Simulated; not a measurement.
# V_O in SrO: formation energy and charge states

An O vacancy (V_O) in SrO (Fm3̄m), in a supercell of 54 atoms. The energies are r²SCAN results of an electronic-structure code. Zero on the horizontal axis is the valence edge.

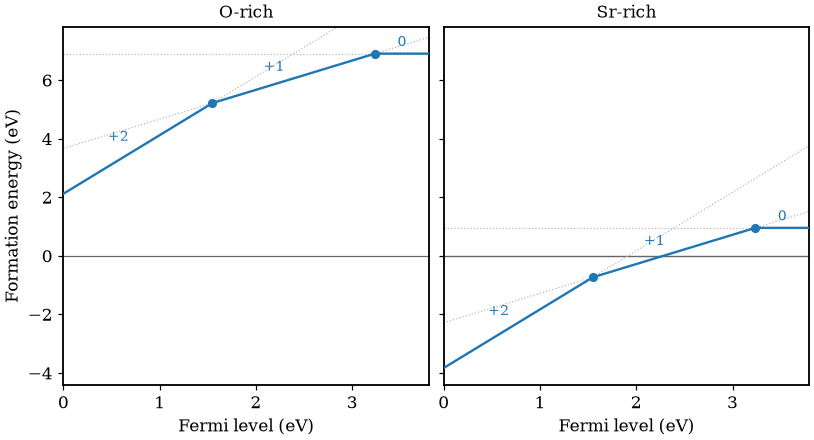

As the Fermi level rises through the gap, the lowest state goes +2 → +1 → 0. The transition levels are ε(+2/+1) = 1.55 eV and ε(+1/0) = 3.24 eV above the valence edge. Going from O-rich to Sr-rich conditions lowers all formation energies by 5.95 eV and leaves the transition levels where they are. Dotted lines continue the other charge states. Under Sr-rich conditions the energy falls below zero for some positions of the Fermi level, where the crystal would take up the defect by itself. Compounds other than the host aren't considered in these limits. Charge states from +2 to −1 were run. In charge state −1 carriers would sit in a band of the host, so it is left out. The corrections for finite cell size reach 0.35 eV. The gap is 3.80 eV in r²SCAN, as a rule still less than the measured one.

Unless a measurement is named, the values are calculated.

Wall times in the study that this comes from, which may hold more runs than are used here, all on 8 threads of Intel Xeon Platinum 8375C at 2.90GHz (Ice Lake), shared host:

| run | level | formula | atoms | charge | k-mesh | cutoff | runs | wall time |
| --- | --- | --- | --- | --- | --- | --- | --- | --- |
| relaxation of atoms | r2SCAN, spin-polarised | Sr27O26 | 53 | -1 | 1×1×1 | 500 eV | 1 | 2.3 min |
| relaxation of atoms | r2SCAN | Sr27O26 | 53 | 0 | 1×1×1 | 500 eV | 1 | 53 s |
| relaxation of atoms | r2SCAN, spin-polarised | Sr27O26 | 53 | +1 | 1×1×1 | 500 eV | 1 | 96 s |
| relaxation of atoms | r2SCAN | Sr27O26 | 53 | +2 | 1×1×1 | 500 eV | 1 | 47 s |
| SCF | r2SCAN | SrO | 54 | 0 | 1×1×1 | 500 eV | 1 | 10 s |
| SCF and bands | r2SCAN | SrO | 2 | 0 | 9×9×9 | 500 eV | 2 | 1.1 to 1.3 s each |
| SCF and fields at the nuclei, from a saved state | r2SCAN, spin-polarised | Sr27O26 | 53 | -1 | 2×2×2 | 500 eV | 1 | 2.6 min |
| SCF, from a saved state | r2SCAN | Sr27O26 | 53 | 0 | 2×2×2 | 500 eV | 4 | 48 to 80 s each |
| SCF and fields at the nuclei, from a saved state | r2SCAN, spin-polarised | Sr27O26 | 53 | +1 | 2×2×2 | 500 eV | 1 | 2.3 min |
| SCF, from a saved state | r2SCAN | Sr27O26 | 53 | +2 | 2×2×2 | 500 eV | 1 | 61 s |
| SCF | r2SCAN | SrO | 54 | 0 | 2×2×2 | 500 eV | 1 | 17 s |
| place-levels (post-processing) | r2SCAN | Sr27O26 | 53 | 0 | – | – | 1 | 0.58 s |

Each time is that of one step. Some steps read the files of earlier runs, which need not all be listed here.
